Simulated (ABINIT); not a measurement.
## Rhodium: heat capacity C_V against temperature, fitted and tested on a withheld row

The database entry behind the starting cell differs from later determinations by our own check (an axis about 0.2 % short against later determinations), so it need not match the best structure at ambient conditions.

System: Rhodium, 1 Rh in the cell, space group Fm-3m. Cell as run: a = 2.657, b = 2.657, c = 2.657 Å, angles 60.0, 60.0, 60.0°, 1 atoms. From the study “Rhodium (Fm-3m): electron-phonon coupling”.

Method: DFT LDA, scalar-relativistic, plane waves, PseudoDojo norm-conserving pseudopotentials (ABINIT 10.8.3). Settings shared by all rows: cutoff 40 Ha, 12×12×12 k-mesh, nonlocal form Legendre, Gaussian occupations, smearing width 0.01 Ha, 4×4×4 q-mesh, DOS mesh 21×21×21. The base run prints -1.3 GPa, mostly the error of a finite basis; the relaxation, with a smoothed and higher cutoff, had brought the cell to rest. These are harmonic frequencies at zero temperature: anharmonic shifts and linewidths and thermal expansion are left out.

Harmonic thermodynamic functions per atom, summed over the density of states scaled to three modes an atom; melting is ignored.

Results; the value marked ? is withheld:

```csv
temperature (K),heat capacity C_V (J/mol-atom/K)
0,0.00
50,4.34
100,14.26
200,21.42
300,23.28
400,23.99
500,?
600,24.51
700,24.63
800,24.70
900,24.75
1000,24.79
```

What heat capacity C_V should the row at temperature = 500 K hold? Fit a suitable law to the other rows.

**Law.** At high temperature the harmonic heat capacity approaches 3R as C_V = 3R (1 − Θ²/20T² + b/T⁴), a parabola in 1/T², with Θ the second-moment Debye temperature. Only rows above 0.85 × 3R are used. In symbols, C_V = c0 + c1 w + c2 w², w = 10⁴/T², with heat capacity C_V in J/mol-atom/K.

**Fit.** Least squares on 8 rows gives c0 = 24.9443, c1 = -15.6811 and c2 = 6.3365.

```csv
temperature (K),w,computed,fit,computed − fit
200,0.25,21.42,21.420,0.000
300,0.11111,23.28,23.280,0.000
400,0.0625,23.99,23.989,0.001
600,0.027778,24.51,24.514,-0.004
700,0.020408,24.63,24.627,0.003
800,0.015625,24.70,24.701,-0.001
900,0.012346,24.75,24.752,-0.002
1000,0.01,24.79,24.788,0.002
```

The intercept, 24.94, stands against 3R = 24.94 J/(mol K). From the linear term, Θ = √(−20 × 10⁴ c1 / c0) = 355 K.

**Prediction.** At temperature = 500 K, w = 0.04, so the law predicts 24.327 J/mol-atom/K. The computed value is 24.33 J/mol-atom/K, within one unit of its last digit of the prediction. The row lies between fitted rows, so this is an interpolation. The miss is of the size of the rounding of the printed values.

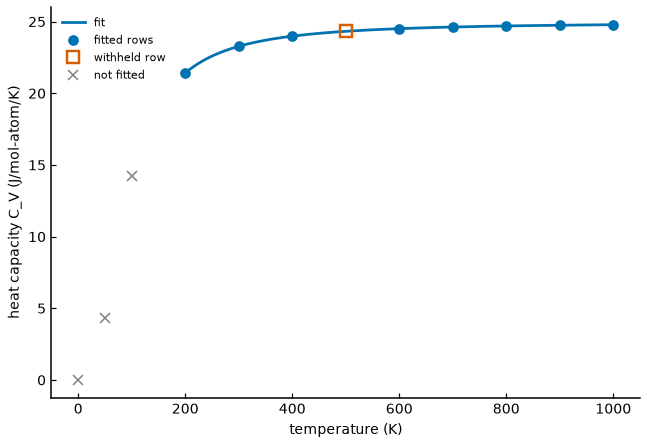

The rows, the fitted law and the withheld row.

Measured cost of this study's runs, whether or not they are used above (ABINIT, LDA, Rh, 1 atom, k-mesh 12×12×12, cutoff 40 Ha), on shared hosts:

| run | q-mesh | hardware | wall time |
| --- | --- | --- | --- |
| single point | – | 8 MPI ranks of Arm Neoverse V2 | 5.8 s |
| phonons by linear response | 4×4×4 | 8 MPI ranks of Arm Neoverse V2 | 22 min |
| phonon density of states | 4×4×4 | 1 thread of Arm Neoverse V2 | 0.76 s |

Each time is that of one step. Some steps read the files of earlier runs, which need not all be listed here.

[Host names and launcher messages were left out of these logs when they were recorded.]

[Logs are printed without paths, hosts, clocks, repeated set-up lines and the standing remarks that a program may print on its own settings, such as how far it seeks lower states.]

[Hosts, paths, dates, database ids (printed as entryN), source tags and the programs' standing remarks are cut or masked in the printed files.]
